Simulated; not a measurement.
# La₂O₃: density of states by element and shell

La₂O₃ (space group P3̄m1, No. 164), a = 3.931 Å and c = 6.112 Å. Calculated with the PBE functional and spin–orbit coupling (a plane-wave cutoff of 420 eV and 6 × 6 × 4 k-points); the density of states was taken on 12 × 12 × 8 k-points. The curves are smoothed (Gaussian, σ = 0.22 eV). Zero is the top of the valence band.

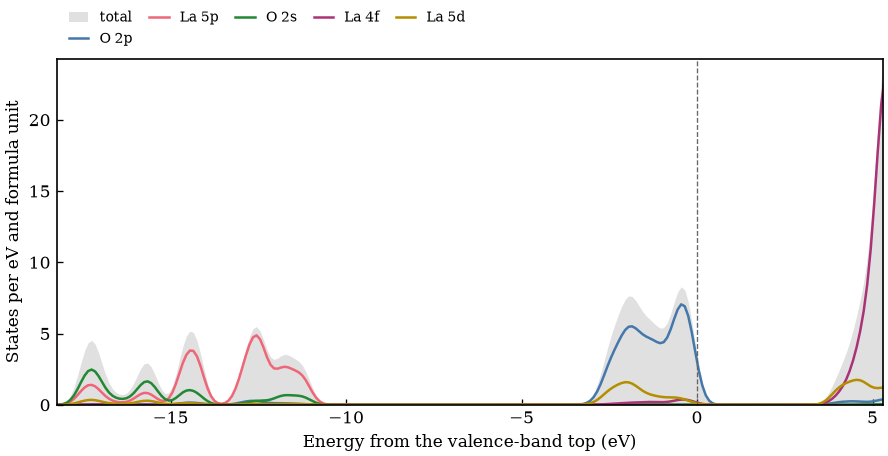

## Read from the plot

1. Where in the plot is the highest peak of filled states, and what makes it?
2. Which shell makes up most of the top of the valence band?
3. Which shell gives the states between −17.7 and −14.0 eV, and how many electrons per formula unit do they hold?

## Answers

1. Near −0.5 eV; mainly O 2p (85 %).
2. Mainly O 2p (85 %), counted over the uppermost 1 eV.
3. A mix of La 5p (47 %) and O 2s (41 %); 10 electrons.

PBE as a rule gives too small a gap. Empty 4f states come out too low at this level.

Measured cost: 2.9 min on 4 threads of Arm Neoverse N1, shared host (SCF, bands and DOS, PBE, spin-orbit, La2O3, 5 atoms, k-mesh 6×6×4, cutoff 420 eV, dense mesh 12×12×8).
